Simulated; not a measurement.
# Infrared spectrum of MgTe from first principles

MgTe in the cubic space group Fm3̄m, with a = 5.849 Å. Zone-centre modes computed with LDA by linear response (a plane-wave cutoff of 1143 eV and 12 × 12 × 12 k-points). Each line is drawn with a width of 12 cm⁻¹, chosen for the plot; the lines are those of transverse modes, and the longitudinal ones of polar modes lie higher.

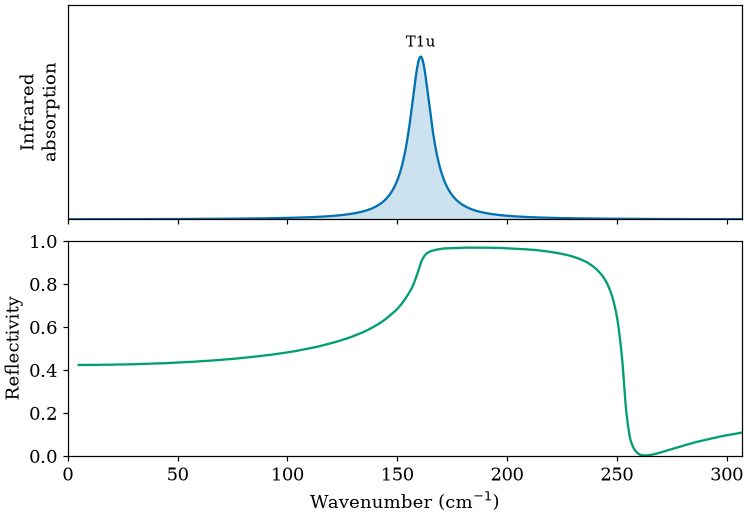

With two atoms in the primitive cell there are 3 optical modes. The two transverse ones lie at 160.7 cm⁻¹; the longitudinal one is lifted by its electric field. The vibrations raise the dielectric constant from 8.94 (electrons alone) to 22.2. By the Lyddane–Sachs–Teller relation the longitudinal partner of the single infrared mode then lies at 253 cm⁻¹. More than 80 % of the light is reflected from about 155 to 245 cm⁻¹: the reststrahlen band. The reflectivity treats each mode as an oscillator whose damping is assumed to be 2 % of its frequency.

This is not the usual form of MgTe, which has the space group P6₃mc.

Run time: 1.7 min on 4 threads of Arm Neoverse V2, shared host (DFPT phonons, LDA, MgTe, 2 atoms, k-mesh 12×12×12, cutoff 1142.9 eV).
